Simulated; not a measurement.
# Lattice vibrations of AlFe along high-symmetry lines

AlFe, cubic, space group Pm3̄m (No. 221), with a = 2.845 Å. Frequencies computed with PBEsol from force constants that density-functional perturbation theory gave on 4 × 4 × 4 wavevectors (a plane-wave cutoff of 420 eV and 16 × 16 × 16 k-points), at the computed lattice constants. Acoustic and optical branches have colours of their own. The density of states is smoothed a little.

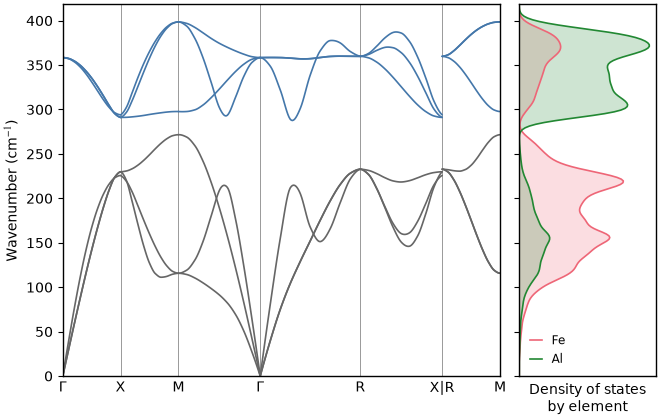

The top of the dispersion is 399 cm⁻¹, reached at M. In the lowest 30 % of the frequency range Fe has 71 % of the density of states, in the highest quarter Al has 80 %. Half of the modes lie below 277 cm⁻¹, and the density of states is highest near 371 cm⁻¹. The slopes of the acoustic branches next to Γ give speeds of sound towards X of 5.1 km/s for the two transverse waves and 6.7 km/s for the longitudinal one. At 300 K the thermal energy kT corresponds to 209 cm⁻¹; the harmonic heat capacity then reaches 87 % of the classical 3R per mole of atoms.

| point | frequencies (cm⁻¹) |
| --- | --- |
| Γ | 0.0 (3×), 358 (3×) |
| X | 226, 230 (2×), 291 (2×), 294 |
| M | 116 (2×), 272, 298, 399 (2×) |
| R | 233 (3×), 360 (3×) |

The run is spin-polarised and ferromagnetic; other magnetic orders weren't compared here.

Run time: 8.4 min on 4 threads of Arm Neoverse V1, shared host (DFPT phonons, PBEsol, spin-polarised, AlFe, 2 atoms, k-mesh 16×16×16, cutoff 420 eV, q-mesh 4×4×4).
